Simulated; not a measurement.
## Run report: CH$_{5}$BSi$_{2}$, single-point calculation

CH$_{5}$BSi$_{2}$, computed with RKS PBE-D4/def2-TZVPP.

The geometry comes from this level: PBE0-D4/def2-TZVP.

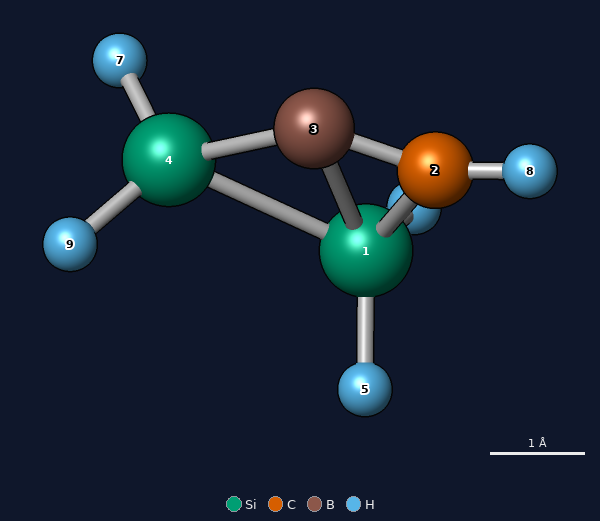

**Figure 1.** The structure (ball-and-stick view, seen at a tilt; atoms are numbered from 1 in the order of the input). Bond lengths as drawn: B–C 1.38 Å, B–Si 1.91 to 2.16 Å, C–H 1.08 Å, C–Si 1.88 Å, H–Si 1.48 to 1.49 Å and Si–Si 2.39 Å.

Results in brief:

```csv
quantity,value
outcome,converged
total energy,−17538.4933 eV
mean-field energy,−17538.2740 eV
dispersion energy,−0.2194 eV
SCF solution under orbital rotations,stable
hardware,"2 threads of Arm Neoverse V2, 23 GiB of memory available, shared host"
wall time,2.4 s (CPU time 4.5 s)
peak memory,0.25 GiB
```

Input:
```yaml
crystal:
  periodic: [false, false, false]
  atoms:
    - {symbol: Si, position_ang: [1.246236, 0.322750, -0.201499]}
    - {symbol: C, position_ang: [0.655559, 1.550991, 1.090770]}
    - {symbol: B, position_ang: [-0.549979, 0.932305, 0.834481]}
    - {symbol: Si, position_ang: [-0.997027, -0.489347, -0.364027]}
    - {symbol: H, position_ang: [2.198359, -0.706336, 0.292207]}
    - {symbol: H, position_ang: [1.735702, 0.924531, -1.469404]}
    - {symbol: H, position_ang: [-1.744662, -0.194145, -1.606949]}
    - {symbol: H, position_ang: [1.208635, 2.295833, 1.635213]}
    - {symbol: H, position_ang: [-1.277331, -1.840367, 0.171813]}
basis:
  gaussian: {orbitals: def2-TZVPP}
hamiltonian: {xc: pbe, dispersion: d4}
```

Command:
```bash
dft run in.yaml --threads 2 --pin off --events-out ev --progress --plain --max-ram 4352MiB
```

Log:
```
Functional definition: PBE
  name "PBE"
  cite "Perdew, Burke & Ernzerhof, Phys. Rev. Lett. 77, 3865 (1996) doi:10.1103/PhysRevLett.77.3865"
  parent pbe
  parameter kappa = 0.804
  parameter beta = 0.06672455060314922
  exchange = pbe_x(kappa = kappa, mu = beta*pi^2/3)
  correlation = pbe_c(beta = beta)
1220 factors; their error is unknown
mean field evaluation 1: about -17525.8359 eV, gradient 6.9e1 eV
mean field evaluation 2: about -17464.6077 eV, gradient 1.4e2 eV
mean field evaluation 4: about -17536.9279 eV, gradient 2.0e1 eV
mean field evaluation 8: about -17538.3084 eV, gradient 2.5e-1 eV
mean field evaluation 16: about -17538.2739 eV, gradient 3.5e-4 eV
mean field -17538.27394399 eV, -644.5196795727 hartree, gradient 8.2e-5 eV, S^2 0.000000; 0 other end points of the search recorded, 0 dependent functions left out
reference -17538.27398933 eV, -644.5196812387 hartree; 22, 22 occupied and 194, 194 virtual orbitals, 1220 factors
Total energy: -17538.49334969 eV, -644.5277425832 hartree
```
